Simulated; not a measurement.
# Single-point calculation, with input and output: BAs

System: BAs (F-43m, 2 atoms in the cell).
Method: independent-particle optics of PBE bands, plane waves, PAW, no spin polarisation.

The structure derives from an entry of the Crystallography Open Database. The geometry comes from this level: r2SCAN. It belongs to a series of runs on one base structure; here: scissors to the HSE06 direct gap.

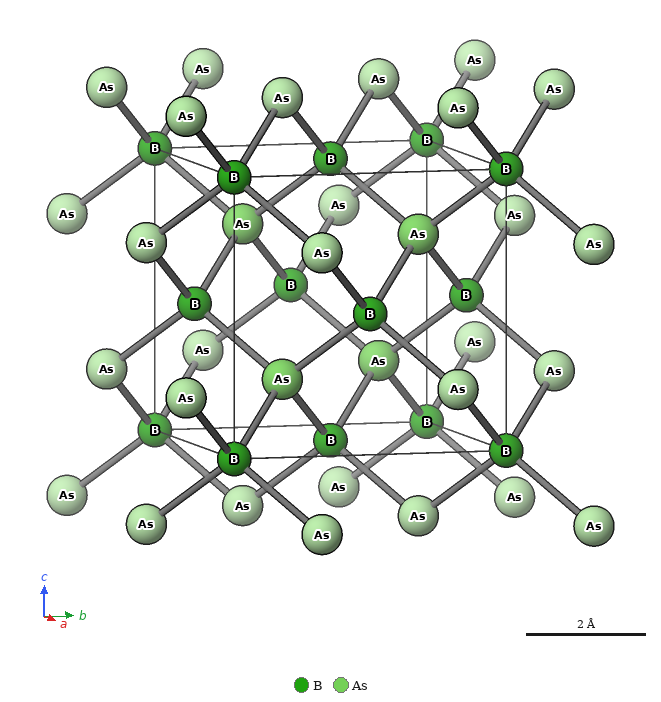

**Figure 1.** The structure as given in the input (ball-and-stick view of the cell 4 times as large as that of the calculation, set on its symmetry axes, seen slightly off an axis; neighbours outside the cell are drawn fainter). An atom can appear more than once, as a periodic image. Near neighbours in the periodic cell (some may lie outside the picture): B has 4 As at 2.07 Å; As has 4 B at 2.07 Å.

### Results in brief

| quantity | value |
| --- | --- |
| outcome | converged |
| space group (tolerance 0.01 Å) | F-43m (216) |
| electrons treated | 18 |
| free energy | −5012.0999 eV |
| Fermi energy | 11.059 eV |
| gap on the k-point mesh | 1.20 eV |
| hardware | 4 threads of Intel Xeon @ 2.50GHz (Skylake/Cascade Lake), 16 GiB of memory available, shared host |
| wall time | 2.8 s (CPU time 9 s) |
| peak memory | 0.57 GiB |

### Input file
```yaml
crystal:
  lattice:
    - [0.0, 2.3918699019, 2.3918699019]
    - [2.3918699019, 0.0, 2.3918699019]
    - [2.3918699019, 2.3918699019, 0.0]
  atoms:
    - { symbol: B, position: [0.0, 0.0, 0.0] }
    - { symbol: As, position: [0.25, 0.25, 0.25] }
kpoints:
  mp_grid: { grid: [8, 8, 8] }
hamiltonian:
  xc: pbe
scf:
  occupations: { method: fixed }
output:
  optics:
    e_range: [0, 12]
    de: 0.05
    sigma: 0.1
    bands: { spectra_wanted_up_to: 12 }
    scissors: 0.836
```

Command:
```bash
dft run input.yaml --threads 4 --pin off --max-ram 3686MiB --backend cpu --events-out ev --progress --plain --runs-dir out
```

### What the program printed
```
Engine: dft, x86_64-unknown-linux-gnu
Pseudopotentials: kind: paw
Pseudopotential: B, paw, valence charge 3, recommended cutoff 420 eV (normal), B.paw
Pseudopotential: As, paw, valence charge 15, recommended cutoff 420 eV (normal), As.paw
Functional definition: PBE
  parameter kappa = 0.804
  parameter beta = 0.06672455060314922
  exchange = pbe_x(kappa = kappa, mu = beta*pi^2/3)
  correlation = pbe_c(beta = beta)
Crystal: 2 atoms, lattice volume = 27.368 Å³
Basis set: ecut = 420 eV, 531 PW (Γ)
Bands: 13, of which v1, the nominal top of the filled ones, is band 9 counted from 1 (8 counted from 0)
Symmetry: 24 space group operations
Space group: F-43m (ITA 216), of the structure as read, at distance tolerance 3.0e-5 Å
k-points: 29 of 512 (time reversal used)
Non-local potential: B, projectors of the file, l = 0: 2, l = 1: 2, l = 2: 1
Non-local potential: As, projectors of the file, l = 0: 2, l = 1: 2, l = 2: 3, l = 3: 1
PAW form: soft (Blöchl's): semilocal exchange-correlation on the pseudo side does not see the compensation charge
PAW one-centre angular grid: B, 110 points (default); XC on 64 Gauss nodes
PAW one-centre angular grid: As, 590 points (default); XC on 64 Gauss nodes
Initial density: superposition of atomic densities (neutral atoms: chi_scale 0, normalization atom), corrected by the library's trained network
Initial wavefunctions: pseudopotential atomic-orbital guess
Functional: x = pbe(κ = 0.804, μ = 0.2195149727645171), c = pbe(β = 0.06672455060314922)
SCF iter   1: F=—  HF=-5012.099796 eV  |F-HF|=—  |Δ(HF+E_count)|=         —  Δρ=7.86e-4  dr2=9.65e-5  ethr=1.77e-3  ⟨swp⟩=4.4  Hψ=1887  notcnv=0  defer=41
preconditioner: auto → none  [insulator: Δε(μ)=1.202 eV  Ē_g=12.382 eV  n_scr=8 (ndim 8)  ℏωp=20.1 eV  f_vac=0.001  ε∞_Penn≈3.6]
SCF iter   2: F=—  HF=-5012.099807 eV  |F-HF|=—  |Δ(HF+E_count)|=   1.07e-5  Δρ=4.33e-4  dr2=3.06e-5  ethr=5.36e-7  ⟨swp⟩=2.8  Hψ=901  notcnv=0  defer=52
SCF iter   3: F=—  HF=-5012.099831 eV  |F-HF|=—  |Δ(HF+E_count)|=   2.41e-5  Δρ=2.36e-4  dr2=4.95e-6  ethr=1.70e-7  ⟨swp⟩=2.1  Hψ=616  notcnv=0  defer=15
SCF iter   4: F=—  HF=-5012.099854 eV  |F-HF|=—  |Δ(HF+E_count)|=   2.26e-5  Δρ=5.10e-5  dr2=7.70e-7  ethr=2.75e-8  ⟨swp⟩=2.6  Hψ=638  notcnv=0  defer=2
SCF iter   5: F=—  HF=-5012.099854 eV  |F-HF|=—  |Δ(HF+E_count)|=   1.56e-7  Δρ=1.00e-5  dr2=3.74e-8  ethr=4.28e-9  ⟨swp⟩=2.0  Hψ=638  notcnv=0
SCF iter   6: F=—  HF=-5012.099854 eV  |F-HF|=—  |Δ(HF+E_count)|=   1.98e-9  Δρ=3.78e-6  dr2=3.69e-9  ethr=2.08e-10  ⟨swp⟩=2.1  Hψ=457  notcnv=0
SCF iter   7: F=—  HF=-5012.099854 eV  |F-HF|=—  |Δ(HF+E_count)|=  9.38e-10  Δρ=4.13e-7  dr2=6.31e-11  ethr=2.05e-11  ⟨swp⟩=2.0  Hψ=638  notcnv=0
SCF iter   8: F=-5012.099854 eV  HF=-5012.099854 eV  |F-HF|=3.64e-12  |Δ(HF+E_count)|=  3.18e-11  Δρ=9.34e-8  dr2=3.19e-12  ethr=1.00e-12  ⟨swp⟩=4.1  Hψ=1394  notcnv=0
SCF 1 converged in 8 iterations: F = -5012.099854 eV  dr2 = 3.19e-12
  greatest PAW one-centre occupation: 0.999 electrons in one spin orbital (limit 2), on the As atom at site 1 (counted from 0), in its partial waves of l = 2
```

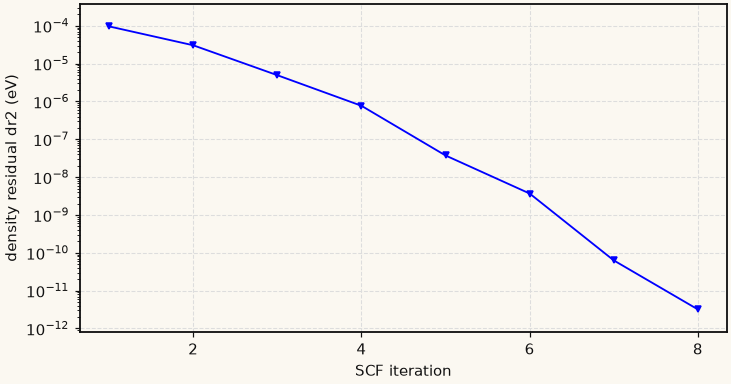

**Figure 2.** Convergence of the self-consistent field: density residual dr2 against the SCF iteration. The residual falls at every step.

```
NSCF: frozen V_eff on 29 k-points
Optics k sum: 0 of 29 k-points
Optics k sum: 2 of 29 k-points
Optics k sum: 3 of 29 k-points
Optics k sum: 5 of 29 k-points
Optics k sum: 6 of 29 k-points
Optics k sum: 8 of 29 k-points
Optics k sum: 9 of 29 k-points
Optics k sum: 11 of 29 k-points
Optics k sum: 12 of 29 k-points
Optics k sum: 14 of 29 k-points
Optics k sum: 15 of 29 k-points
Optics k sum: 16 of 29 k-points
Optics k sum: 18 of 29 k-points
Optics k sum: 19 of 29 k-points
Optics k sum: 21 of 29 k-points
Optics k sum: 22 of 29 k-points
Optics k sum: 24 of 29 k-points
Optics k sum: 25 of 29 k-points
Optics k sum: 27 of 29 k-points
Optics k sum: 28 of 29 k-points
Optics k sum: 29 of 29 k-points
Optics k sum: 0 of 29 k-points
Optics k sum: 2 of 29 k-points
Optics k sum: 3 of 29 k-points
Optics k sum: 5 of 29 k-points
Optics k sum: 6 of 29 k-points
Optics k sum: 8 of 29 k-points
Optics k sum: 9 of 29 k-points
Optics k sum: 11 of 29 k-points
Optics k sum: 12 of 29 k-points
Optics k sum: 14 of 29 k-points
Optics k sum: 15 of 29 k-points
Optics k sum: 16 of 29 k-points
Optics k sum: 18 of 29 k-points
Optics k sum: 19 of 29 k-points
Optics k sum: 21 of 29 k-points
Optics k sum: 22 of 29 k-points
Optics k sum: 24 of 29 k-points
Optics k sum: 25 of 29 k-points
Optics k sum: 27 of 29 k-points
Optics k sum: 28 of 29 k-points
Optics k sum: 29 of 29 k-points
output.optics: what the bands over the 18 summed would add to eps1, eps2 and the energy-loss function is held between a lower and an upper bound (5 Lanczos steps). eps1, eps2 and their loss function (loss_summed_bands) are given on every row as the summed bands alone make them. Along an axis, on a row where the two bounds hold the loss function to about 1 % of the greater of itself and 0.5 % of |1/eps|, its cell (loss_completed) is given, with the completed eps1 and eps2 that it is formed of (a cell that is left empty reads nan in the table and null in the record). The two bounds hold it so along every axis on all 241 rows up to 12.000 eV. The run works to bound the rows up to 12.000 eV and no higher ones: a peak of the loss function over that energy may be left empty with no warning. To have the run work for it, set output.optics.bands.spectra_wanted_up_to to a higher energy. perfect_screening_sum, loss_f_sum_n_eff and, beside carriers, perfect_screening_limit are those of loss_summed_bands: over the bounded function the two sums would run over rows that are not all bounded, and lack what the bands left out lay past the top of the energy grid. Bounded is said of the bands left out alone, which are those that the basis at basis.ecutwfc holds: it says nothing of that cutoff, of the k-point mesh, of what the sum inside its cells errs by (eps2_relative_error), of the factors of all_electron_strengths, nor of how far the SCF is converged. The bands left out are taken at the k-points, and what their mean over the points' cells stands off that by is in neither bound: the run's estimate of it, which the test of a row counts in, is 0.02 % of |eps| at the most among the values given; where the mean stood off by over 0.5 % the points' spread read 0.1 to 3 times that
SCF converged after 8 iterations
Free energy (F): -5012.099854 eV
Harris-Foulkes:  -5012.099854 eV  (|F-HF|=3.64e-12)
Internal energy: -5012.099854 eV  (E = F + TS)
E sigma→0 (E₀):  -5012.099854 eV
Fermi energy:    11.059278 eV
--- Per-component energies (eV) ---
  E_band       = -211.284737
  E_kinetic    = 151.908245
  E_local      = -1697.649885  (includes V_loc(G=0)·N_el)
  E_nonlocal   = -657.804135
  E_hartree    = 941.450365
  E_xc         = -111.363601
  E_vxc        = -117.573842  (∫ρ·V_xc dr)
  E_paw        = -1915.297294  (= ΣΔE_a)
  E_vpaw       = 226.934066  (= ΣTr[D̂ρ^β])
  E_aug_tail   = 0.000007  (compensation charges beyond the density's cutoff)
  E_ewald      = -1723.343555
  E_smearing   = -0.000000  (= −TS)
  E_closure    = 0.000000  (closes the sum)
  Σ components = -5012.099854   (vs F -5012.099854, Δ=0.00e0)
--- Band table (eV; the first three rows and the last of 29) ---
  k-point 0: bands = ["-24.7458", "-24.7458", "-24.7458", "-24.7238", "-24.7238", "-4.3059", "11.0593", "11.0593", "11.0593", "14.3346", "14.3346", "14.3346", "15.6792"]
  k-point 1: bands = ["-24.7453", "-24.7446", "-24.7446", "-24.7238", "-24.7238", "-4.0508", "9.0994", "10.6237", "10.6237", "14.4375", "14.9093", "14.9093", "16.9724"]
  k-point 2: bands = ["-24.7442", "-24.7423", "-24.7423", "-24.7232", "-24.7232", "-3.3083", "6.1380", "9.9165", "9.9165", "14.1015", "15.7093", "15.7093", "18.9335"]
  k-point 28: bands = ["-24.7424", "-24.7387", "-24.7304", "-24.7265", "-24.7208", "0.0110", "3.0263", "5.6040", "5.8975", "16.3240", "16.9776", "17.8661", "18.0802"]
```

### File optics_head.txt
```
# E[eV]	eps2_xx	eps2_yy	eps2_zz	eps2_xy	eps2_xz	eps2_yz	eps1_xx	eps1_yy	eps1_zz	eps1_xy	eps1_xz	eps1_yz	loss_summed_bands_xx	loss_summed_bands_yy	loss_summed_bands_zz	eps1_completed_xx	eps1_completed_yy	eps1_completed_zz	eps2_completed_xx	eps2_completed_yy	eps2_completed_zz	loss_completed_xx	loss_co
# format = dft-optics/6
# eps_inf(xx yy zz) = 8.943334 8.943334 8.943334
# eps_inf_bands = all
# eps_inf_summed_bands(xx yy zz) = 8.885315 8.885315 8.885315
# eps_inf_completed(xx yy zz) = 8.943334 8.943334 8.943334
# k_sum = mesh_cells
# eps2_relative_error = 0.0045
# eps_inf_relative_error = 0.0042
# f_sum_n_eff(xx yy zz) = 7.920150 7.920150 7.920150 of n_electrons = 18.000000
# f_sum_n_eff_momentum_only(xx yy zz) = 8.012798 8.012798 8.012798
# loss_f_sum_n_eff(xx yy zz) = 8.838763 8.838763 8.838763
# perfect_screening_sum(xx yy zz) = 0.887455 0.887455 0.887455
# perfect_screening_sum_on_rows(xx yy zz) = 0.887455 0.887455 0.887455
# the maxima of the summed bands' own loss function (the loss_summed_bands columns) are measured between the rows too: peak_sampling_summed_bands says what part of their heights the rows count for, and missed_extrema_summed_bands lists those of which they count for under four fifths, the half width
# peak_sampling_summed_bands_xx(least_part_sampled least_sampled_at_ev n_extrema n_missed) = 9.985565e-1 7.975915392495225 4 0
# peak_sampling_summed_bands_yy(least_part_sampled least_sampled_at_ev n_extrema n_missed) = 9.985565e-1 7.975915392495216 4 0
# peak_sampling_summed_bands_zz(least_part_sampled least_sampled_at_ev n_extrema n_missed) = 9.985565e-1 7.975915392495231 4 0
# peak_sampling_completed and missed_extrema_completed say the same of the loss function that is bounded in the bands left out (the loss_completed columns), of its maxima between two points that are bounded alone
# peak_sampling_completed_xx(least_part_sampled least_sampled_at_ev n_extrema n_missed) = 9.985940e-1 7.976194107292299 4 0
# peak_sampling_completed_yy(least_part_sampled least_sampled_at_ev n_extrema n_missed) = 9.985940e-1 7.976194107292297 4 0
# peak_sampling_completed_zz(least_part_sampled least_sampled_at_ev n_extrema n_missed) = 9.985940e-1 7.9761941072923035 4 0
# n_bands = 18
# n_bands_set_by = photon_energy
# the loss_summed_bands columns' heights are not shown to be converged in n_bands (drawn for output.optics.bands)
# valid_up_to_ev = 14.949297
# least_direct_gap_ev = 3.275284e0 at k(fractional) = 0.000000 0.000000 0.000000, k_point = 0, channel = 0, bands = 8 9 (counted from 0)
# evaluated_top_ev = 59.950000
# all_electron_strengths = true
# band_completion = completed
# the eps1, eps2 and loss_summed_bands columns, and eps_inf_summed_bands or eps1_interband_at_0, are the summed bands' own on every row. eps_inf is eps_inf_completed where that is given along all three axes. loss_summed_bands is the loss function of that eps1 and eps2 (beside carriers the total's).
# response = whole
# tolerance = 0.01
# method = lanczos_chains
# lanczos_steps = 5
# chains_run = together
# ended_by = wanted_rows_settled
# boundable_up_to_ev = 14.949293
# wanted_up_to_ev = 12.000000
# the run works to bound the rows up to wanted_up_to_ev and no higher ones, so that a peak of the completed columns over that energy may read nan with no warning: a higher spectra_wanted_up_to under output.optics.bands (a deck at auto types it in the place of auto) has the run work for it too
# change_inside_cells = 0.0002 (estimated)
# the bands left out are taken at the k-points, and what their mean over the points' cells stands off that by is in neither bound: this much, as a part of |eps| at the most among the values given, which the test of a row counts in (under method = linear_solves it holds an estimate of how far a sum a
# bound_at_0(xx yy zz) = bounded bounded bounded
# rows_by_bound_xx(bounded bounds_too_wide limited_by_band_error limited_by_mesh_spread above_boundable_range not_finite) = 241 0 0 0 0 0
# rows_by_bound_yy(bounded bounds_too_wide limited_by_band_error limited_by_mesh_spread above_boundable_range not_finite) = 241 0 0 0 0 0
# rows_by_bound_zz(bounded bounds_too_wide limited_by_band_error limited_by_mesh_spread above_boundable_range not_finite) = 241 0 0 0 0 0
# bounded_ranges_ev_xx = 0.000000-12.000000
# bounded_ranges_ev_yy = 0.000000-12.000000
# bounded_ranges_ev_zz = 0.000000-12.000000
```

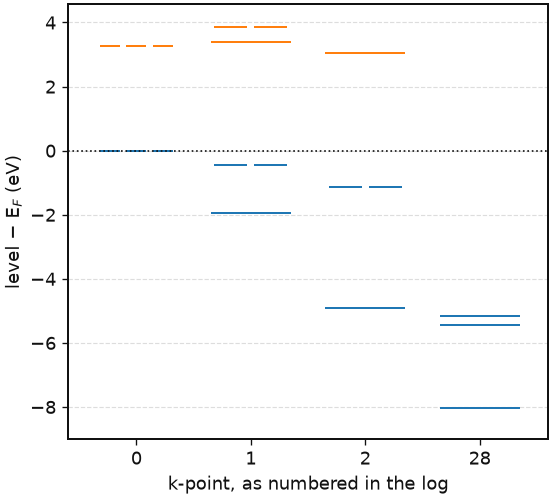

**Figure 3.** Kohn–Sham levels near the Fermi level (dotted) at the few k-points that the log prints; levels within 0.02 eV of each other stand side by side. Among these points the highest filled and lowest empty levels are 3.04 eV apart; the gap on the full mesh, 1.20 eV, has an edge at a point that isn't printed.
